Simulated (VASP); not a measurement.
# As (grey arsenic): structure and properties in VASP, part 4 of 4

What structure does As (grey arsenic) take at this level, and what are its properties? The start is a cell from a database of measured crystal structures.

VASP 6.6.1; r2SCAN; plane waves and PAW (As).

Still holding for the runs below: The k-mesh is coarse for a metal.

So far. Step 11 (Volume scan with r2SCAN (run 5)): The pressure falls from 0.00 to -1.37 GPa. Step 11 (Volume scan with r2SCAN (run 5)): The run ends at a pressure of -1.37 GPa, with forces up to 0.14 eV/Å.

The database entry behind the starting cell differs from later determinations by our own check (old inner coordinate), so it need not match the best structure at ambient conditions.

### 12. Volume scan with r2SCAN (run 6) (continued)

OUTCAR, selected parts (step 12):

```text
  Total       -0.8779008     -0.8779008     -0.5556970      0.0000000      0.0000000      0.0000000
  in kB      -29.6284917    -29.6284917    -18.7543565      0.0000000      0.0000000      0.0000000
  external PRESSURE =     -26.0037800 kB  Pullay stress =       0.0000000 kB

 POSITION                                       TOTAL-FORCE (eV/Angst)
 -----------------------------------------------------------------------------------
      0.00000     -0.00000      8.84962         0.000000     -0.000000      0.268130
      0.00000     -0.00000      2.55166         0.000000      0.000000     -0.268130
 -----------------------------------------------------------------------------------
    total drift:                               -0.000000     -0.000000      0.000000

  FREE ENERGIE OF THE ION-ELECTRON SYSTEM (eV)
  ---------------------------------------------------
  free  energy   TOTEN  =       -29.3811733355 eV

  energy  without entropy=      -29.3811231335  energy(sigma->0) =      -29.38114823

[... 1 part as in an earlier step ...]

[... 2 further parts left out ...]
[key lines of the parts left out:]
E-fermi :   4.4529
```

The pressure falls from -1.37 to -2.60 GPa.

The run ends at a pressure of -2.60 GPa, with forces up to 0.27 eV/Å.

### 13. Volume scan with r2SCAN (run 7)

A prediction first. A parabola through the 6 pressures of evenly scaled cells so far, P = 0.00 -72.4 t +158 t² GPa with t = ln(V/V₁) and V₁ the volume at scale 1, gives -3.68 GPa at t = +0.0583.

Contents of INCAR:

```
SYSTEM = As
PREC = Accurate
ENCUT = 400
EDIFF = 1E-06
NELM = 100
ISMEAR = 0
SIGMA = 0.05
LREAL = .FALSE.
ALGO = Normal
METAGGA = R2SCAN
LASPH = .TRUE.
NBANDS = 11
LORBIT = 11
LWAVE = .FALSE.
LCHARG = .FALSE.
KPAR = 2
ISIF = 2
```

Contents of POSCAR:

```
As
1.0
    1.9110378931      1.1033382420      3.8246331985
   -1.9110378931      1.1033382420      3.8246331985
    0.0000000000     -2.2066764840      3.8246331985
As
2
Direct
    0.7761951956      0.7761951956      0.7761951956
    0.2238048044      0.2238048044      0.2238048044
```

Contents of KPOINTS:

```
Automatic mesh
0
Gamma
9 9 9
0 0 0
```

Potentials, in the order of the species: As (PBE family, release 64).

Run with:

```
$ mpirun -np 2 vasp_std
```

Log:

```text
[... set-up lines as in an earlier step ...]
 entering main loop
       N       E                     dE             d eps       ncg     rms          rms(c)
DAV:   1     0.468297264718E+01    0.46830E+01   -0.37094E+03  1878   0.627E+02
DAV:   2    -0.295820613768E+02   -0.34265E+02   -0.32792E+02  2586   0.108E+02
DAV:   3    -0.310335973021E+02   -0.14515E+01   -0.14476E+01  2311   0.236E+01
DAV:   4    -0.310412096710E+02   -0.76124E-02   -0.76070E-02  2163   0.198E+00
[...]
DAV:  10    -0.293633935557E+02   -0.32612E-05   -0.24743E-05  2143   0.338E-02    0.116E-02
DAV:  11    -0.293633953779E+02   -0.18223E-05   -0.69402E-06  2127   0.208E-02    0.155E-03
DAV:  12    -0.293633957260E+02   -0.34802E-06   -0.32998E-07  1106   0.401E-03
   1 F= -.29363396E+02 E0= -.29363369E+02  d E =-.532538E-04
```

It took 64 s on 2 MPI ranks of AMD EPYC 7R43, shared host; peak memory 0.29 GiB.

From OUTCAR (step 13):

```text
  Total       -1.2734361     -1.2734361     -0.8157908      0.0000000      0.0000000      0.0000000
  in kB      -42.1666136    -42.1666136    -27.0128485      0.0000000      0.0000000      0.0000000
  external PRESSURE =     -37.1153586 kB  Pullay stress =       0.0000000 kB

 POSITION                                       TOTAL-FORCE (eV/Angst)
 -----------------------------------------------------------------------------------
      0.00000      0.00000      8.90599         0.000000     -0.000000      0.390368
      0.00000      0.00000      2.56791         0.000000      0.000000     -0.390368
 -----------------------------------------------------------------------------------
    total drift:                               -0.000000     -0.000000      0.000000

  FREE ENERGIE OF THE ION-ELECTRON SYSTEM (eV)
  ---------------------------------------------------
  free  energy   TOTEN  =       -29.3633957260 eV

  energy  without entropy=      -29.3633424722  energy(sigma->0) =      -29.36336910

[... 1 part as in an earlier step ...]

[... 2 further parts left out ...]
[key lines of the parts left out:]
E-fermi :   4.2498
```

The pressure falls from -2.60 to -3.71 GPa. The parabola predicted -3.68 GPa, +0.03 GPa off.

### 14. Side by side

Times are for 2 MPI ranks of AMD EPYC 7R43, shared host. Results by setting:

```tsv
no.	volume scale	energy above the lowest point (meV/atom)	pressure (GPa)	time	memory (GiB)
1	0.94	21.01	5.086	55 s	0.26
2	0.96	9.1	3.211	53 s	0.28
3	0.98	2.27	1.522	56 s	0.27
4	1	0	0.001833	55 s	0.27
5	1.02	1.85	-1.367	56 s	0.26
6	1.04	7.4	-2.600	64 s	0.29
7	1.06	16.29	-3.712	64 s	0.29
```

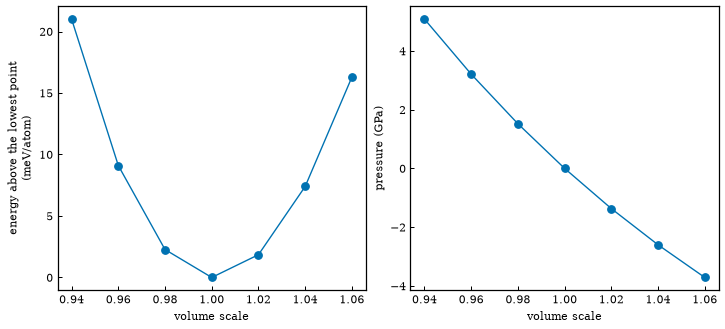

The series as plots.

### 15. Fit for r2SCAN

This step: Birch-Murnaghan fit, r2SCAN; plane waves and PAW (VASP 6.6.1).

No new run; the numbers come from the runs before.

Numbers from this step:

```yaml
pressure_derivative_of_the_bulk_modulus: 4.248
r_m_s_error_of_the_fit: 1.05e-6 eV/atom
minimum_inside_the_sampled_range: yes
bulk_modulus: 71.90 GPa
equilibrium_volume_of_the_fit: 22.84 Å³/atom
```

The energy above the fitted minimum by volume:

```tsv
volume (Å³/atom)	energy above the fitted minimum (eV/atom)
21.45	0.0210
21.91	0.00910
22.37	0.00227
22.82	1.5e-6
23.28	0.00185
23.74	0.00740
24.19	0.0163
```

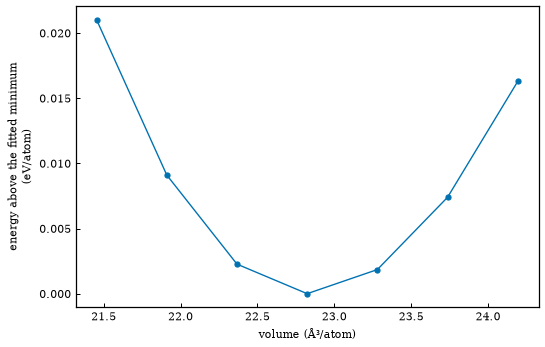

Energy above the fitted minimum against volume.

The fitted volume lies +0.07 % from the relaxed one. The atoms bear forces along the scan, since they were held; freeing them would lower the modulus.

### 16. Summary of results

```
relaxed volume                            : 22.82 Å³/atom
relaxed conventional cell a, b, c         : 3.749, 3.749, 11.253 Å; angles 90.0, 90.0, 120.0°
space group after relaxing, within 0.02 Å : R-3m (No. 166)
band gap                                  : none, a metal
DOS at the Fermi level                    : 0.207 states/eV/cell
bulk modulus from the fit                 : 71.9 GPa
volume from the fit                       : 22.8 Å³/atom
```

In words: With r2SCAN, As (grey arsenic) relaxes to 22.82 Å³/atom in space group R-3m (held by the symmetry of the run), comes out as a metal and has a bulk modulus of 71.9 GPa at fixed shape and positions, an upper bound. Against the listed cell the volume lies +6.0 % (a -0.3 %, c +6.7 %). Band structure (r2SCAN): Of the bands kept, 2 cross the Fermi level on this path. Spin-orbit coupling is left out; it would split some degenerate bands. The k-sampling is coarse for a metal, so the Fermi level, pressures and the shape of the cell carry errors. The bonds form layers, and without a dispersion term the spacing between them, and what depends on it, is unreliable. No search among competing phases was made. All values are for a static lattice at zero temperature.

[Lines on the potential files, build, host, timing and source positions are cut from VASP's logs without a mark.]

[Logs are printed without paths, hosts, clocks, repeated set-up lines and the standing remarks that a program may print on its own settings, such as how far it seeks lower states.]

[Hosts, paths, dates, database ids (printed as entryN), source tags and the programs' standing remarks are cut or masked in the printed files.]

[A measured line is paired with the nearest computed mode of its activity, which favours agreement.]

[In band tables of VASP the shares of atoms and orbitals are scaled to a sum of 1 inside the atoms' spheres.]
